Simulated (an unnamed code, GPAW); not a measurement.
# Accuracy in the optics of PtSe2 (model structure)

How far do the settings move the optical read-outs of PtSe2 (model structure)? The cell was made here by substitution or stacking, whether or not such a phase is known. The cell is first relaxed with the unnamed code.

Main program and level: GPAW 26.7.0; DFT, PBE, plane-wave PAW (GPAW data sets), scalar-relativistic, RPA, optical limit.

## (1) Set-up

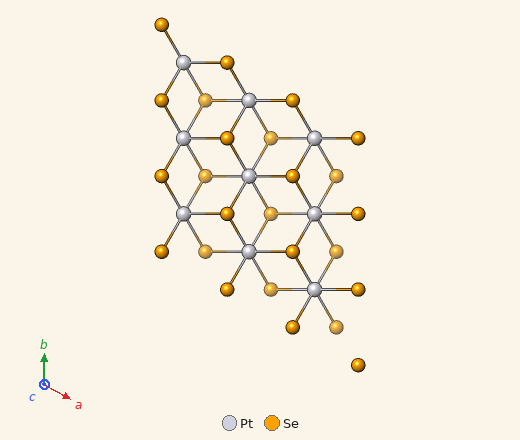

The starting structure, seen from above (platinum light grey, selenium orange). 3×3×1 cells are drawn. Bonds to atoms that aren't drawn are left out. Some periodic images of atoms are drawn too.

The cell holds 3 atoms: 1 Pt and 2 Se. Cell: a = 3.695 Å, b = 3.695 Å, c = 28.592 Å, α = 90.0°, β = 90.0°, γ = 120.0°. All Te replaced by Se in a single layer of Te2Pt. Vacuum lies along c. The height across the vacuum is the one that the program set for its solve, not the one typed.

## (2) Relaxation

Spectra hang on bond lengths, so the cell is first brought to its minimum.

This step: DFT, PBE, plane-wave PAW, default files, scalar-relativistic, relaxation (unnamed code).

input.yaml reads:

```yaml
crystal:
  lattice:
    - [3.69465049, 0.0, 0.0]
    - [-1.84732524, 3.19966118, 0.0]
    - [0.0, 0.0, 18.6005]
  atoms:
    - { symbol: Pt, position: [0.33333333, 0.66666667, 0.5] }
    - { symbol: Se, position: [0.0, 0.0, 0.56440672] }
    - { symbol: Se, position: [0.66666667, 0.33333333, 0.43559328] }
  periodic: [true, true, false]
kpoints:
  mp_grid: { grid: [7, 7, 1] }
scf:
  occupations: { method: fermi_dirac, width: 0.05 }
hamiltonian:
  xc: pbe
output:
  forces: true
  stress: true
  write_density: true
  write_potential: true
  elf: true
  volumetric_format: npy
relax:
  f_tol: 0.02
  max_steps: 50
  cell: {}
```

Run with:

```console
$ dft run input.yaml --threads 1 --pin off --max-ram 4096MiB --backend cpu --events-out ev --progress --plain --runs-dir out
```

Numbers of over 12 decimals in the logs are rounded to 6 here.

The program printed:

```text
[...]
F+E_penalty+E_count = -23462.36289267 eV   max|allowed force component| = 4.293e-3 eV/Å   (the final SCF, on the basis selected at the relaxed cell)
  cell:  # Å, volume = 347.9148 Å³
    - [3.748426, -2.9287680415582445e-9, 0]
    - [-1.874213, 3.246232, 0]
    - [0, 0, 28.59198878144]
  atoms:
    - { symbol: Pt, position: [0.333333, 0.666667, 0.325275] }
    - { symbol: Se, position: [1.2650778414411826e-18, -4.630506277322535e-19, 0.371000] }
    - { symbol: Se, position: [0.666667, 0.333333, 0.279549] }
[key lines of the parts left out:]
SCF converged after 8 iterations
Free energy (F): -23462.362893 eV
Fermi energy:    -4.952596 eV
P = ½ c Tr σ = -0.0041 N/m
```

Wall time 35 s (1 thread of Intel Xeon 6975P-C (Granite Rapids), shared host); peak memory 0.6 GiB.

With the open boundary the program solves in a cell lengthened to 28.6 Å along the normal; volumes below are of that cell.

Step by step:

```
step  energy less that of the first step (eV)  largest force component (eV/Å)  volume (Å³)
   1                                   0.0000                          1.8225       338.00
   2                                  -0.1990                          0.7770       343.36
   3                                  -0.2589                          0.0974       347.66
   4                                  -0.2597                          0.0045       347.91
  5*                                  -0.2601                          0.0043       347.91
```

Relaxation steps marked * repeat the geometry before them on a plane-wave basis chosen anew for their cell, so energy and pressure can jump there.

The run keeps the 12 symmetry operations that it works with, so distortions that break them were not tested.

```
cell as run  before  after  change
      a (Å)   3.695  3.748  +1.5 %
      b (Å)   3.695  3.748  +1.5 %
```

The atoms that moved most (Å, along periodic axes as changes of fractional coordinates times the final cell, across vacuum about the mean position):

```
atom     dx     dy      dz  length
 Se2  0.000  0.000   0.109   0.109
 Se3  0.000  0.000  -0.109   0.109
```

Final coordinates:

```cif
data_structure
_symmetry_space_group_name_H-M 'P 1'
_symmetry_Int_Tables_number 1
_cell_length_a 3.7484
_cell_length_b 3.7484
_cell_length_c 28.5920
_cell_angle_alpha 90.000
_cell_angle_beta 90.000
_cell_angle_gamma 120.000
_cell_volume 347.91
loop_
_atom_site_label
_atom_site_type_symbol
_atom_site_fract_x
_atom_site_fract_y
_atom_site_fract_z
_atom_site_occupancy
Pt1 Pt 0.33333 0.66667 0.32527 1
Se2 Se 0.00000 0.00000 0.37100 1
Se3 Se 0.66667 0.33333 0.27955 1
```

The relaxation ends with a largest force component of 0.0043 eV/Å.

## (3) Ground state

The self-consistent density comes first; it also tells whether there is a gap, which decides the occupations and the need for a Drude term.

This step: DFT, PBE, plane-wave PAW (GPAW data sets), scalar-relativistic, ground state (GPAW 26.7.0).

The cell differs from the one that the last finished run ended in (c 28.592 → 18.601 Å).

gs.py reads:

```python
from ase import Atoms
from ase.dft.bandgap import bandgap
from gpaw import GPAW, PW, FermiDirac

atoms = Atoms(['Pt', 'Se', 'Se'],
              cell=[[3.74842602, 0.00000000, 0.00000000],
                    [-1.87421301, 3.24623216, 0.00000000],
                    [0.00000000, 0.00000000, 18.60050000]],
              scaled_positions=[[0.33333333, 0.66666667, 0.50000000],
                                [0.00000000, 1.00000000, 0.57028713],
                                [0.66666667, 0.33333333, 0.42971287]],
              pbc=[True, True, False])
atoms.calc = GPAW(mode=PW(500), xc='PBE', kpts={'size': (7, 7, 1), 'gamma': True},
                  occupations=FermiDirac(0.05), maxiter=150, txt='gs.txt')
print('energy (eV)', atoms.get_potential_energy())
print('Fermi level (eV)', atoms.calc.get_fermi_level())
print('valence electrons', atoms.calc.get_number_of_electrons())
print('gap (eV)', bandgap(atoms.calc, output=None)[0])
print('direct gap (eV)', bandgap(atoms.calc, direct=True, output=None)[0])
atoms.calc.write('gs.gpw')
```

Run with:

```console
$ OMP_NUM_THREADS=1 python gs.py
```

The program printed:

```text
__  _  _
 | _ |_)|_||  |
 |__||  | ||/\| - 26.7.0

Versions:
  Python: 3.12.14
  ASE:    3.29.0
  Numpy:  2.5.5
  Scipy:  1.18.1
  Libxc:  7.0.0

Input parameters:
  mode=PW(ecut=500.0),
  kpts=MonkhorstPack(size=(7, 7, 1), gamma=True),
  maxiter=150,
  occupations=Occupations(name='fermi-dirac', width=0.05, fixmagmom=False),
  xc=XC(name='PBE')

Diagonalizing LCAO Hamiltonian
Converting LCAO to pw mode

         Se

[...]
|         18 |         3.390 |     0.000 |
|         19 |         3.448 |     0.000 |

Gap: 1.507 eV
Transition (v -> c):
  (s=0, k=0, n=13, [0.00, 0.00, 0.00]) -> (s=0, k=9, n=14, [0.29, 0.00, 0.00])
Direct/indirect transitions are different
Direct gap: 1.678 eV
Transition at: (s=0, k=8, n=13, [0.29, -0.14, 0.00])
vacuum-level: 3.481  # V

--- standard output ---
energy (eV) -14.572598
Fermi level (eV) -1.491133
valence electrons 28.0
gap (eV) 1.506702
direct gap (eV) 1.678356
[key lines of the parts left out:]
Converged in 15 steps
Free energy:     -14.572598
dipole moment: (-7.143591, -11.801402, 0.000141)  # |e|*Ang
```

Read-outs, printed or worked out from the files:

* energy: -14.57 eV
* Fermi energy: -1.491 eV
* gap on the k-mesh: 1.507 eV
* direct gap on the mesh: 1.678 eV
* electrons: 28

There is a gap, 1.51 eV on this mesh (points off the mesh can give less), so no carriers' term is needed.

## (4) Bands for the response

At the fixed density, many empty bands are solved on the mesh of the response, since the spectrum sums over them.

This step: DFT, PBE, plane-wave PAW (GPAW data sets), scalar-relativistic, bands at fixed density (GPAW 26.7.0).

nscf.py reads:

```python
from ase.dft.bandgap import bandgap
from gpaw import GPAW, FermiDirac

calc = GPAW('gs.gpw').fixed_density(kpts={'size': (18, 18, 1), 'gamma': True}, nbands=33, convergence={'bands': 27},
                                    occupations=FermiDirac(0.001), txt='nscf.txt')
print('gap (eV)', bandgap(calc, output=None)[0])
print('direct gap (eV)', bandgap(calc, direct=True, output=None)[0])
calc.write('full.gpw', mode='all')
```

Run with:

```console
$ OMP_NUM_THREADS=1 python nscf.py
```

The program printed:

```text
Diagonalizing LCAO Hamiltonian
Converting LCAO to pw mode
convergence criteria:
- Maximum integral of absolute [eigenst]ate change: 4e-08 eV^2 / valence electron
maximum number of iterations: 150

SCF iterations
|iter     |      energy | eigst |  dens |
|iter:   1||             | +2.50 |       |
|iter:   2||             | +0.99 |       |
|iter:   3||             | -0.34 |       |
[...]
|iter:   8||             | -6.56 |       |
|iter:   9||             | -7.34 |       |
|iter:  10||             | -7.79c|       |
SCF steps: 10
  __  _  _
 | _ |_)|_||  |
 |__||  | ||/\| - 26.7.0

Versions:
  Python: 3.12.14
  ASE:    3.29.0
  Numpy:  2.5.5
  Scipy:  1.18.1
  Libxc:  7.0.0

Input parameters:
  mode=PW(ecut=500.0),
  convergence={'bands': 27},
  gpts=array([20, 20, 96]),
  kpts=MonkhorstPack(size=(18, 18, 1), gamma=True),
  maxiter=150,
  nbands=33,
  occupations=Occupations(name='fermi-dirac', width=0.001, fixmagmom=False),
  parallel={},
  xc=XC(name='PBE')

--- standard output ---
gap (eV) 1.360486
direct gap (eV) 1.484248
```

Numbers from this step:

```
gap on the k-mesh      : 1.360 eV
direct gap on the mesh : 1.484 eV
```

## (5) Dielectric function, RPA

Local fields let the induced charge screen the field inside the cell, which as a rule lowers ε, most along directions where the density is uneven.

This step: DFT, PBE, plane-wave PAW (GPAW data sets), scalar-relativistic, RPA, optical limit (GPAW 26.7.0).

df.py reads:

```python
from gpaw.response.df import DielectricFunction

df = DielectricFunction('full.gpw', frequencies={'type': 'nonlinear', 'domega0': 0.03, 'omega2': 8},
                        ecut=30,
                        eta=0.15,
                        nbands=27,
                        truncation='2D',
                        txt='df.txt')
for direction in ['x', 'z']:
    df.get_polarizability(xc='RPA', direction=direction, filename=f'df_{direction}.csv')
```

Run with:

```console
$ OMP_NUM_THREADS=1 python df.py
```

The program printed:

```text
Using integrator: PointIntegrator
NonLinearFrequencyDescriptor(from 0.000 to 65.392 eV, 498 points)
Nonperiodic BCs:  [False False  True]
Using integrator: PointIntegrator
NonLinearFrequencyDescriptor(from 0.000 to 65.392 eV, 498 points)
Nonperiodic BCs:  [False False  True]

Calculating chi0 body with:
    Ground state adapter containing:
    Number of spins: 1
    Number of kpoints: 324
    Number of irreducible kpoints: 91
    Number of completely occupied states: 14
    Number of partially occupied states: 14

    Linear response parametrization:
    q_c: [0.0, 0.0, 0.0]
[...]
Calculating chi0 optical extensions with:
    Ground state adapter containing:
    Number of spins: 1
    Number of kpoints: 324
    Number of irreducible kpoints: 91
    Number of completely occupied states: 14
    Number of partially occupied states: 14

    Linear response parametrization:
    Number of frequency points: 498
    Planewave cutoff: 30.0
    Number of bands: 27
    Number of planewaves: 95
    Broadening (eta): 0.15
Integrating chi0 head and wings.

Symmetries of q_c:
    Direct symmetries (Uq -> q): 2
    Indirect symmetries (TUq -> q): 2
In total 4 allowed symmetries.

91 groups of equivalent kpoints. 71.913580% reduction.

Integral kind: spectral function wings
```

Numbers from this step:

```
static polarisability along x : 7.154 Å
strongest absorbance peak     : 2.014 eV
peak absorbance               : 12.01 %
```

Values under the direct gap are tails of Lorentzian lines. Table of absorbance of the free sheet, E ∥ x by photon energy; read off at these points:

```
photon energy (eV)  absorbance of the free sheet, E ∥ x (%)
             0.000                                        0
             0.250                                   0.0171
             0.500                                   0.0764
             0.750                                    0.210
             1.000                                    0.527
             1.250                                     1.50
             1.500                                     5.71
             1.750                                     11.4
             2.000                                     12.0
             2.250                                     9.37
             2.500                                     9.94
             2.750                                     11.2
             2.819                                     11.4
             3.000                                     10.1
             3.250                                     9.02
             3.500                                     9.82
             3.552                                     9.90
             3.750                                     9.37
             4.000                                     7.60
             4.250                                     6.58
             4.500                                     6.22
             4.750                                     6.18
             5.000                                     6.50
             5.250                                     6.12
             5.500                                     6.23
```

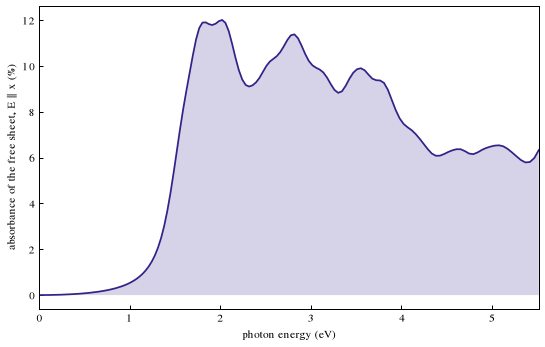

Absorbance of the free sheet, E ∥ x, plotted against photon energy.

## (6) Broadening, 0.5 eV

Only the lines' width or shape changes, not the transitions.

df.py reads:

```python
from gpaw.response.df import DielectricFunction

df = DielectricFunction('full.gpw', frequencies={'type': 'nonlinear', 'domega0': 0.03, 'omega2': 8},
                        ecut=30,
                        eta=0.5,
                        nbands=27,
                        truncation='2D',
                        txt='df.txt')
for direction in ['x']:
    df.get_polarizability(xc='RPA', direction=direction, filename=f'df_{direction}.csv')
```

Run with:

```console
$ OMP_NUM_THREADS=1 python df.py
```

The program printed:

```text
Using integrator: PointIntegrator
NonLinearFrequencyDescriptor(from 0.000 to 65.392 eV, 498 points)
Nonperiodic BCs:  [False False  True]
Using integrator: PointIntegrator
NonLinearFrequencyDescriptor(from 0.000 to 65.392 eV, 498 points)
Nonperiodic BCs:  [False False  True]

Calculating chi0 body with:
    Ground state adapter containing:
    Number of spins: 1
    Number of kpoints: 324
    Number of irreducible kpoints: 91
    Number of completely occupied states: 14
    Number of partially occupied states: 14

    Linear response parametrization:
    q_c: [0.0, 0.0, 0.0]
[...]
Calculating chi0 optical extensions with:
    Ground state adapter containing:
    Number of spins: 1
    Number of kpoints: 324
    Number of irreducible kpoints: 91
    Number of completely occupied states: 14
    Number of partially occupied states: 14

    Linear response parametrization:
    Number of frequency points: 498
    Planewave cutoff: 30.0
    Number of bands: 27
    Number of planewaves: 95
    Broadening (eta): 0.5
Integrating chi0 head and wings.

Symmetries of q_c:
    Direct symmetries (Uq -> q): 2
    Indirect symmetries (TUq -> q): 2
In total 4 allowed symmetries.

91 groups of equivalent kpoints. 71.913580% reduction.

Integral kind: spectral function wings
```

Numbers from this step:

* static polarisability along x: 6.858 Å
* strongest absorbance peak: 2.866 eV
* peak absorbance: 9.171 %

The runs together. Absorbance of the free sheet against photon energy; read off at these points:

```
photon energy (eV)  base run (%)  broadening, 0.5 eV (%)
             0.000             0                       0
             0.250        0.0171                  0.0502
             0.500        0.0764                   0.218
             0.750         0.210                   0.565
             1.000         0.527                    1.24
             1.250          1.50                    2.50
             1.500          5.71                    4.55
             1.750          11.4                    6.76
             2.000          12.0                    8.10
             2.250          9.37                    8.56
             2.500          9.94                    8.84
             2.750          11.2                    9.13
             2.819          11.4                    9.16
             2.859          11.2                    9.17
             3.000          10.1                    9.12
             3.250          9.02                    8.93
             3.500          9.82                    8.76
             3.552          9.90                    8.71
             3.750          9.37                    8.45
             4.000          7.60                    7.92
             4.250          6.58                    7.39
             4.500          6.22                    7.08
             4.750          6.18                    6.99
             5.000          6.50                    7.07
             5.250          6.12                    7.31
             5.500          6.23                    7.96
```

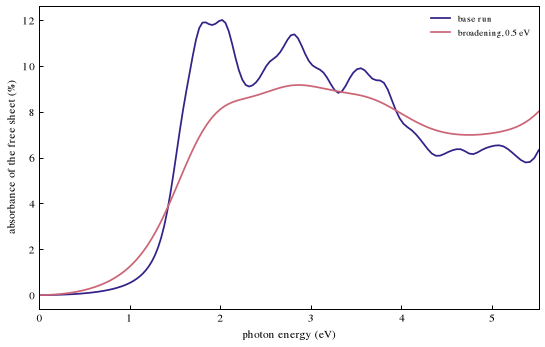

Absorbance of the free sheet against photon energy.

The static polarisability goes from 7.15 to 6.86 Å and the strongest peak, at 2.01 eV before, now lies at 2.87 eV (another peak of like height takes the lead).

## (7) Local-field cutoff, 15 eV

The size of the dielectric matrix is changed.

df.py reads:

```python
from gpaw.response.df import DielectricFunction

df = DielectricFunction('full.gpw', frequencies={'type': 'nonlinear', 'domega0': 0.03, 'omega2': 8},
                        ecut=15,
                        eta=0.15,
                        nbands=27,
                        truncation='2D',
                        txt='df.txt')
for direction in ['z']:
    df.get_polarizability(xc='RPA', direction=direction, filename=f'df_{direction}.csv')
```

Run with:

```console
$ OMP_NUM_THREADS=1 python df.py
```

The program printed:

```text
Using integrator: PointIntegrator
NonLinearFrequencyDescriptor(from 0.000 to 65.392 eV, 498 points)
Nonperiodic BCs:  [False False  True]
Using integrator: PointIntegrator
NonLinearFrequencyDescriptor(from 0.000 to 65.392 eV, 498 points)
Nonperiodic BCs:  [False False  True]

Calculating chi0 body with:
    Ground state adapter containing:
    Number of spins: 1
    Number of kpoints: 324
    Number of irreducible kpoints: 91
    Number of completely occupied states: 14
    Number of partially occupied states: 14

    Linear response parametrization:
    q_c: [0.0, 0.0, 0.0]
[...]
Calculating chi0 optical extensions with:
    Ground state adapter containing:
    Number of spins: 1
    Number of kpoints: 324
    Number of irreducible kpoints: 91
    Number of completely occupied states: 14
    Number of partially occupied states: 14

    Linear response parametrization:
    Number of frequency points: 498
    Planewave cutoff: 15.0
    Number of bands: 27
    Number of planewaves: 29
    Broadening (eta): 0.15
Integrating chi0 head and wings.

Symmetries of q_c:
    Direct symmetries (Uq -> q): 2
    Indirect symmetries (TUq -> q): 2
In total 4 allowed symmetries.

91 groups of equivalent kpoints. 71.913580% reduction.

Integral kind: spectral function wings
```

The local-field cutoff is low, so local fields may not be converged.

The runs together. Im polarisability per area against photon energy; read off at these points:

```
photon energy (eV)  base run (Å)  local-field cutoff, 15 eV (Å)
             0.000             0                              0
             0.250        4.4e-4                         4.5e-4
             0.500        9.3e-4                         9.5e-4
             0.750       0.00153                        0.00155
             1.000       0.00236                        0.00240
             1.250       0.00381                        0.00387
             1.500       0.00740                        0.00751
             1.750        0.0181                         0.0185
             2.000        0.0343                         0.0352
             2.250        0.0426                         0.0434
             2.500        0.0556                         0.0563
             2.547        0.0560                         0.0566
             2.750        0.0466                         0.0469
             3.000        0.0370                         0.0375
             3.250        0.0352                         0.0378
             3.500        0.0480                         0.0523
             3.750        0.0624                         0.0652
             4.000        0.0574                         0.0598
             4.250        0.0513                         0.0509
             4.500        0.0293                         0.0284
             4.750        0.0205                         0.0203
             5.000        0.0314                         0.0314
             5.250        0.0648                         0.0647
             5.500        0.0931                         0.0911
```

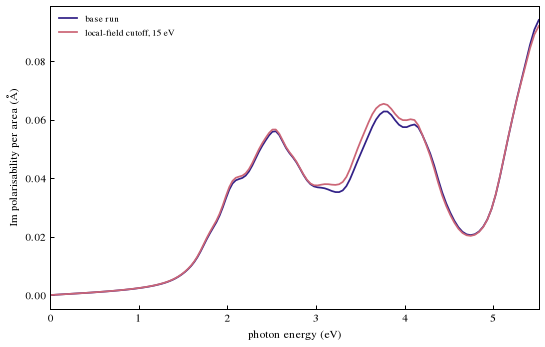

Im polarisability per area, plotted against photon energy.

(Part 1 of 2 ends here.)

[Machine, clock and banner lines and Python warnings are left out of the logs.]

[Logs are printed without paths, hosts, clocks, repeated set-up lines and the standing remarks that a program may print on its own settings, such as how far it seeks lower states.]

[Hosts, paths, dates, database ids (printed as entryN), source tags and the programs' standing remarks are cut or masked in the printed files.]
